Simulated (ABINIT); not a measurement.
# The band structure of LiCl

LiCl, cubic, space group Fm3̄m (No. 225), with a = 5.130 Å. The plot shows bands computed with LDA in ABINIT (a plane-wave cutoff of 898 eV). Dots are the computed points. Zero is the top of the valence band.

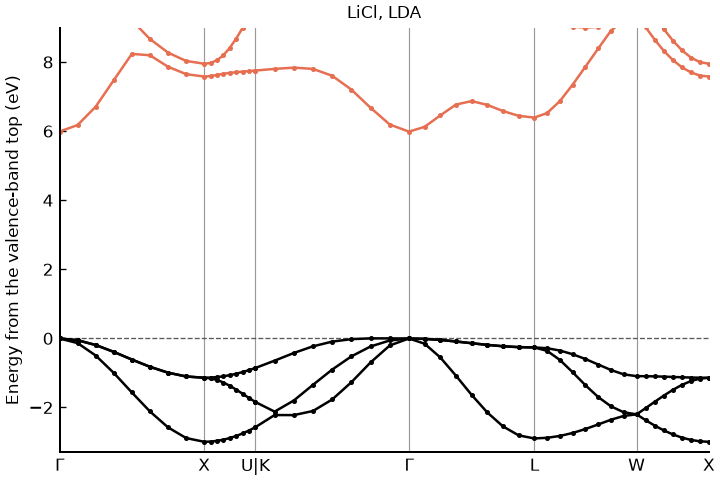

## Read from the plot

1. Where on the path is the highest filled state?
2. Where does the lowest empty state lie?
3. Is the gap on this path direct, and how large is it?

## Answers

1. Between Γ and K (about 25 % of the way from Γ).
2. At Γ.
3. It is indirect, but only by 3 meV: 5.99 eV.

LDA as a rule gives too small a gap, so the measured one is probably larger.

Wall times in the study that this comes from, which may hold more runs than are used here (ABINIT, LDA, LiCl, 2 atoms, cutoff 33 Ha), all on 1 thread of Arm Neoverse V2, shared host:

| run | k-mesh | wall time |
| --- | --- | --- |
| SCF | 8×8×8 | 11 s |
| bands | – | 11 s |

Each time is that of one step. Some steps read the files of earlier runs, which need not all be listed here.
